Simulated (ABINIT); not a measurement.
**Run report: NdO$_{2}$, hubbard response calculation (part 1 of 4)**

System: NdO$_{2}$ (Fm-3m, 3 atoms in the cell).
Method: Kohn-Sham DFT of a periodic cell, LDA, DFT+U, JTH PAW LDA v2.0, spin-polarised (ABINIT 10.8.3).

The structure derives from a Materials Project entry.

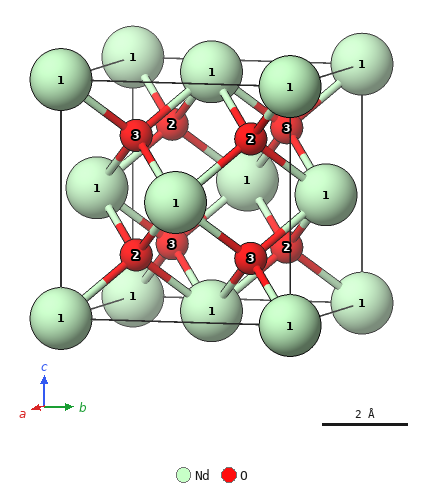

*The structure (ball-and-stick view of the cell 4 times as large as that of the calculation, set on its symmetry axes, seen at an oblique angle; atoms are numbered from 1 in the order of the input). An atom can appear more than once, as a periodic image.*

Near neighbours in the periodic cell (some may lie outside the picture): Nd has 8 O at 2.46 Å; O has 4 Nd at 2.46 Å.

Input:
```
ndtset 2

pp_dirpath "./"
pseudos "Nd.LDA_PW-JTH.xml, O.LDA_PW-JTH.xml"

acell 7.5856209108 7.5856209108 7.5856209108
rprim
     0.0000000000     0.7071067812     0.7071067812
     0.7071067812     0.0000000000     0.7071067812
     0.7071067812     0.7071067812     0.0000000000
ntypat 2
znucl 60 8
natom 3
typat 1 2 2
xred
            0.0            0.0            0.0
            3/4            3/4            3/4
            1/4            1/4            1/4

ecut 19.0
pawecutdg 38.0

kptopt 2
ngkpt 5 5 5
nshiftk 1
shiftk 0.0 0.0 0.0

ixc 7

nband 21
occopt 3
tsmear 0.00183747

nsppol 2
spinat
     0.0000000000     0.0000000000     3.0000000000
     0.0000000000     0.0000000000     0.0000000000
     0.0000000000     0.0000000000     0.0000000000
nsym 1

usepawu 1
lpawu 3 -1
upawu 0.0 0.0 eV
jpawu 0.0 0.0 eV
dmatpuopt 3

nstep 120
tolvrs 1.0e-9

prteig 0
prtebands 0
prtden 0
prtwf 0

irdwfk 1
macro_uj 4
pawujat 1
pawujv1 -0.1 eV
pawujv2 0.1 eV
```

File gs.abi:
```
pp_dirpath "./"
pseudos "Nd.LDA_PW-JTH.xml, O.LDA_PW-JTH.xml"

acell 7.5856209108 7.5856209108 7.5856209108
rprim
     0.0000000000     0.7071067812     0.7071067812
     0.7071067812     0.0000000000     0.7071067812
     0.7071067812     0.7071067812     0.0000000000
ntypat 2
znucl 60 8
natom 3
typat 1 2 2
xred
            0.0            0.0            0.0
            3/4            3/4            3/4
            1/4            1/4            1/4

ecut 19.0
pawecutdg 38.0

kptopt 2
ngkpt 5 5 5
nshiftk 1
shiftk 0.0 0.0 0.0

ixc 7

nband 21
occopt 3
tsmear 0.00183747

nsppol 2
spinat
     0.0000000000     0.0000000000     3.0000000000
     0.0000000000     0.0000000000     0.0000000000
     0.0000000000     0.0000000000     0.0000000000
nsym 1

usepawu 1
lpawu 3 -1
upawu 0.0 0.0 eV
jpawu 0.0 0.0 eV
dmatpuopt 3

nstep 120
tolvrs 1.0e-9

prteig 0
prtebands 0
prtden 0
```

Machine: 1 thread of AMD EPYC (Zen 3), 32 GiB of memory available, shared host.

Launched with:
```bash
abinit gs.abi > log 2>&1
ln -s gso_WFK runi_DS1_WFK
ln -s gso_WFK runi_DS2_WFK
abinit run.abi > log 2>&1
lruj runo_DS1_LRUJ.nc runo_DS2_LRUJ.nc > lruj.log 2>&1
```

Output:
```
.Version 10.8.3 of ABINIT
 DATASET    1 : space group P1 (#  1); Bravais aP (primitive triclinic)
================================================================================
 Values of the parameters that define the memory need for DATASET  1.
     intxc =       0    ionmov =       0      iscf =      17    lmnmax =      32
     lnmax =       8     mgfft =      30  mpssoang =       4    mqgrid =    3001
     natom =       3  nloc_mem =       2    nspden =       2   nspinor =       1
    nsppol =       2      nsym =       1    n1xccc =       1    ntypat =       2
    occopt =       3   xclevel =       1
       mpw =        1239          nfft =       27000          nkpt =          63
 PAW method is used; the additional fine FFT grid is defined by:
   mgfftf=        45    nfftf =     91125
================================================================================
================================================================================

 DATASET    2 : space group P1 (#  1); Bravais aP (primitive triclinic)
================================================================================
 Values of the parameters that define the memory need for DATASET  2.
     intxc =       0    ionmov =       0      iscf =      17    lmnmax =      32
     lnmax =       8     mgfft =      30  mpssoang =       4    mqgrid =    3001
     natom =       3  nloc_mem =       2    nspden =       2   nspinor =       1
    nsppol =       2      nsym =       1    n1xccc =       1    ntypat =       2
    occopt =       3   xclevel =       1
       mpw =        1239          nfft =       27000          nkpt =          63
 PAW method is used; the additional fine FFT grid is defined by:
   mgfftf=        45    nfftf =     91125
================================================================================
================================================================================

--------------------------------------------------------------------------------
------------- Echo of variables that govern the present computation ------------
--------------------------------------------------------------------------------
 -outvars: echo values of preprocessed input variables --------
            acell      7.5856209108E+00  7.5856209108E+00  7.5856209108E+00 Bohr
              amu      1.44240000E+02  1.59994000E+01
         atvshift1      -0.00367   -0.00367   -0.00367   -0.00367   -0.00367
                        -0.00367   -0.00367    0.00367    0.00367    0.00367
                         0.00367    0.00367    0.00367    0.00367    0.00000
                         0.00000    0.00000    0.00000    0.00000    0.00000
                         0.00000    0.00000    0.00000    0.00000    0.00000
                         0.00000    0.00000    0.00000    0.00000    0.00000
                         0.00000    0.00000    0.00000    0.00000    0.00000
                         0.00000    0.00000    0.00000    0.00000    0.00000
                         0.00000    0.00000
         atvshift2       0.00367    0.00367    0.00367    0.00367    0.00367
                         0.00367    0.00367   -0.00367   -0.00367   -0.00367
                        -0.00367   -0.00367   -0.00367   -0.00367    0.00000
                         0.00000    0.00000    0.00000    0.00000    0.00000
                         0.00000    0.00000    0.00000    0.00000    0.00000
                         0.00000    0.00000    0.00000    0.00000    0.00000
                         0.00000    0.00000    0.00000    0.00000    0.00000
                         0.00000    0.00000    0.00000    0.00000    0.00000
                         0.00000    0.00000
           diemix      4.50000000E-01
        dmatpuopt           3
             ecut      1.90000000E+01 Hartree
           irdwfk           1
                       outvar_i_n : Printing only first  50 k-points.
              ixc           7
           jdtset        1    2
                       outvar_i_n : Printing only first  50 k-points.
           kptopt           2
         kptrlatt        5    0    0      0    5    0      0    0    5
          kptrlen      3.79281046E+01
            lpawu           3      -1
         macro_uj        4
            natom           3
            nband          21
        natvshift        7
           ndtset           2
            ngfft          30      30      30
          ngfftdg          45      45      45
             nkpt          63
           nspden           2
           nsppol           2
            nstep         120
             nsym           1
           ntypat           2
                       prtocc : prtvol=0, do not print more k-points.
                       1.000000  1.000000  1.000000  1.000000  1.000000  1.000000
                       1.000000  1.000000  1.000000  1.000000  1.000000  1.000000
                       1.000000  0.000000  0.000000  0.000000  0.000000  0.000000
                       0.000000  0.000000  0.000000
                       1.000000  1.000000  1.000000  1.000000  1.000000  1.000000
                       1.000000  1.000000  1.000000  1.000000  1.000000  1.000000
                       1.000000  0.000000  0.000000  0.000000  0.000000  0.000000
                       0.000000  0.000000  0.000000
                       1.000000  1.000000  1.000000  1.000000  1.000000  1.000000
                       1.000000  1.000000  1.000000  1.000000  1.000000  1.000000
                       1.000000  0.000000  0.000000  0.000000  0.000000  0.000000
                       0.000000  0.000000  0.000000
                       1.000000  1.000000  1.000000  1.000000  1.000000  1.000000
                       1.000000  1.000000  1.000000  1.000000  1.000000  1.000000
                       1.000000  0.000000  0.000000  0.000000  0.000000  0.000000
                       0.000000  0.000000  0.000000
                       1.000000  1.000000  1.000000  1.000000  1.000000  1.000000
                       1.000000  1.000000  1.000000  1.000000  1.000000  1.000000
                       1.000000  0.000000  0.000000  0.000000  0.000000  0.000000
                       0.000000  0.000000  0.000000
                       1.000000  1.000000  1.000000  1.000000  1.000000  1.000000
                       1.000000  1.000000  1.000000  1.000000  1.000000  1.000000
                       1.000000  0.000000  0.000000  0.000000  0.000000  0.000000
                       0.000000  0.000000  0.000000
                       1.000000  1.000000  1.000000  1.000000  1.000000  1.000000
                       1.000000  1.000000  1.000000  1.000000  1.000000  1.000000
                       1.000000  0.000000  0.000000  0.000000  0.000000  0.000000
                       0.000000  0.000000  0.000000
                       1.000000  1.000000  1.000000  1.000000  1.000000  1.000000
                       1.000000  1.000000  1.000000  1.000000  1.000000  1.000000
                       1.000000  0.000000  0.000000  0.000000  0.000000  0.000000
                       0.000000  0.000000  0.000000
                       1.000000  1.000000  1.000000  1.000000  1.000000  1.000000
                       1.000000  1.000000  1.000000  1.000000  1.000000  1.000000
                       1.000000  0.000000  0.000000  0.000000  0.000000  0.000000
                       0.000000  0.000000  0.000000
                       1.000000  1.000000  1.000000  1.000000  1.000000  1.000000
                       1.000000  1.000000  1.000000  1.000000  1.000000  1.000000
                       1.000000  0.000000  0.000000  0.000000  0.000000  0.000000
                       0.000000  0.000000  0.000000
                       1.000000  1.000000  1.000000  1.000000  1.000000  1.000000
                       1.000000  1.000000  1.000000  1.000000  1.000000  1.000000
                       1.000000  0.000000  0.000000  0.000000  0.000000  0.000000
                       0.000000  0.000000  0.000000
                       1.000000  1.000000  1.000000  1.000000  1.000000  1.000000
                       1.000000  1.000000  1.000000  1.000000  1.000000  1.000000
                       1.000000  0.000000  0.000000  0.000000  0.000000  0.000000
                       0.000000  0.000000  0.000000
                       1.000000  1.000000  1.000000  1.000000  1.000000  1.000000
                       1.000000  1.000000  1.000000  1.000000  1.000000  1.000000
                       1.000000  0.000000  0.000000  0.000000  0.000000  0.000000
                       0.000000  0.000000  0.000000
                       1.000000  1.000000  1.000000  1.000000  1.000000  1.000000
                       1.000000  1.000000  1.000000  1.000000  1.000000  1.000000
                       1.000000  0.000000  0.000000  0.000000  0.000000  0.000000
                       0.000000  0.000000  0.000000
                       1.000000  1.000000  1.000000  1.000000  1.000000  1.000000
                       1.000000  1.000000  1.000000  1.000000  1.000000  1.000000
                       1.000000  0.000000  0.000000  0.000000  0.000000  0.000000
                       0.000000  0.000000  0.000000
                       1.000000  1.000000  1.000000  1.000000  1.000000  1.000000
                       1.000000  1.000000  1.000000  1.000000  1.000000  1.000000
                       1.000000  0.000000  0.000000  0.000000  0.000000  0.000000
                       0.000000  0.000000  0.000000
                       1.000000  1.000000  1.000000  1.000000  1.000000  1.000000
                       1.000000  1.000000  1.000000  1.000000  1.000000  1.000000
                       1.000000  0.000000  0.000000  0.000000  0.000000  0.000000
                       0.000000  0.000000  0.000000
                       1.000000  1.000000  1.000000  1.000000  1.000000  1.000000
                       1.000000  1.000000  1.000000  1.000000  1.000000  1.000000
                       1.000000  0.000000  0.000000  0.000000  0.000000  0.000000
                       0.000000  0.000000  0.000000
                       1.000000  1.000000  1.000000  1.000000  1.000000  1.000000
                       1.000000  1.000000  1.000000  1.000000  1.000000  1.000000
                       1.000000  0.000000  0.000000  0.000000  0.000000  0.000000
                       0.000000  0.000000  0.000000
                       1.000000  1.000000  1.000000  1.000000  1.000000  1.000000
                       1.000000  1.000000  1.000000  1.000000  1.000000  1.000000
                       1.000000  0.000000  0.000000  0.000000  0.000000  0.000000
                       0.000000  0.000000  0.000000
                       1.000000  1.000000  1.000000  1.000000  1.000000  1.000000
                       1.000000  1.000000  1.000000  1.000000  1.000000  1.000000
                       1.000000  0.000000  0.000000  0.000000  0.000000  0.000000
                       0.000000  0.000000  0.000000
                       1.000000  1.000000  1.000000  1.000000  1.000000  1.000000
                       1.000000  1.000000  1.000000  1.000000  1.000000  1.000000
                       1.000000  0.000000  0.000000  0.000000  0.000000  0.000000
                       0.000000  0.000000  0.000000
                       1.000000  1.000000  1.000000  1.000000  1.000000  1.000000
                       1.000000  1.000000  1.000000  1.000000  1.000000  1.000000
                       1.000000  0.000000  0.000000  0.000000  0.000000  0.000000
                       0.000000  0.000000  0.000000
                       1.000000  1.000000  1.000000  1.000000  1.000000  1.000000
                       1.000000  1.000000  1.000000  1.000000  1.000000  1.000000
                       1.000000  0.000000  0.000000  0.000000  0.000000  0.000000
                       0.000000  0.000000  0.000000
                       1.000000  1.000000  1.000000  1.000000  1.000000  1.000000
                       1.000000  1.000000  1.000000  1.000000  1.000000  1.000000
                       1.000000  0.000000  0.000000  0.000000  0.000000  0.000000
                       0.000000  0.000000  0.000000
                       1.000000  1.000000  1.000000  1.000000  1.000000  1.000000
                       1.000000  1.000000  1.000000  1.000000  1.000000  1.000000
                       1.000000  0.000000  0.000000  0.000000  0.000000  0.000000
                       0.000000  0.000000  0.000000
                       1.000000  1.000000  1.000000  1.000000  1.000000  1.000000
                       1.000000  1.000000  1.000000  1.000000  1.000000  1.000000
                       1.000000  0.000000  0.000000  0.000000  0.000000  0.000000
                       0.000000  0.000000  0.000000
                       1.000000  1.000000  1.000000  1.000000  1.000000  1.000000
                       1.000000  1.000000  1.000000  1.000000  1.000000  1.000000
                       1.000000  0.000000  0.000000  0.000000  0.000000  0.000000
                       0.000000  0.000000  0.000000
                       1.000000  1.000000  1.000000  1.000000  1.000000  1.000000
                       1.000000  1.000000  1.000000  1.000000  1.000000  1.000000
                       1.000000  0.000000  0.000000  0.000000  0.000000  0.000000
                       0.000000  0.000000  0.000000
                       1.000000  1.000000  1.000000  1.000000  1.000000  1.000000
                       1.000000  1.000000  1.000000  1.000000  1.000000  1.000000
                       1.000000  0.000000  0.000000  0.000000  0.000000  0.000000
                       0.000000  0.000000  0.000000
                       1.000000  1.000000  1.000000  1.000000  1.000000  1.000000
                       1.000000  1.000000  1.000000  1.000000  1.000000  1.000000
                       1.000000  0.000000  0.000000  0.000000  0.000000  0.000000
                       0.000000  0.000000  0.000000
                       1.000000  1.000000  1.000000  1.000000  1.000000  1.000000
                       1.000000  1.000000  1.000000  1.000000  1.000000  1.000000
                       1.000000  0.000000  0.000000  0.000000  0.000000  0.000000
                       0.000000  0.000000  0.000000
                       1.000000  1.000000  1.000000  1.000000  1.000000  1.000000
                       1.000000  1.000000  1.000000  1.000000  1.000000  1.000000
                       1.000000  0.000000  0.000000  0.000000  0.000000  0.000000
                       0.000000  0.000000  0.000000
                       1.000000  1.000000  1.000000  1.000000  1.000000  1.000000
                       1.000000  1.000000  1.000000  1.000000  1.000000  1.000000
                       1.000000  0.000000  0.000000  0.000000  0.000000  0.000000
                       0.000000  0.000000  0.000000
                       1.000000  1.000000  1.000000  1.000000  1.000000  1.000000
                       1.000000  1.000000  1.000000  1.000000  1.000000  1.000000
                       1.000000  0.000000  0.000000  0.000000  0.000000  0.000000
                       0.000000  0.000000  0.000000
                       1.000000  1.000000  1.000000  1.000000  1.000000  1.000000
                       1.000000  1.000000  1.000000  1.000000  1.000000  1.000000
                       1.000000  0.000000  0.000000  0.000000  0.000000  0.000000
                       0.000000  0.000000  0.000000
                       1.000000  1.000000  1.000000  1.000000  1.000000  1.000000
                       1.000000  1.000000  1.000000  1.000000  1.000000  1.000000
                       1.000000  0.000000  0.000000  0.000000  0.000000  0.000000
                       0.000000  0.000000  0.000000
                       1.000000  1.000000  1.000000  1.000000  1.000000  1.000000
                       1.000000  1.000000  1.000000  1.000000  1.000000  1.000000
                       1.000000  0.000000  0.000000  0.000000  0.000000  0.000000
                       0.000000  0.000000  0.000000
                       1.000000  1.000000  1.000000  1.000000  1.000000  1.000000
                       1.000000  1.000000  1.000000  1.000000  1.000000  1.000000
                       1.000000  0.000000  0.000000  0.000000  0.000000  0.000000
                       0.000000  0.000000  0.000000
                       1.000000  1.000000  1.000000  1.000000  1.000000  1.000000
                       1.000000  1.000000  1.000000  1.000000  1.000000  1.000000
                       1.000000  0.000000  0.000000  0.000000  0.000000  0.000000
                       0.000000  0.000000  0.000000
                       1.000000  1.000000  1.000000  1.000000  1.000000  1.000000
                       1.000000  1.000000  1.000000  1.000000  1.000000  1.000000
                       1.000000  0.000000  0.000000  0.000000  0.000000  0.000000
```

The ABINIT run behind this (3 atoms in its input) took 19 min of wall time on one thread of AMD EPYC 7R43 (Zen 3). The machine was shared with other jobs, which can slow a run.
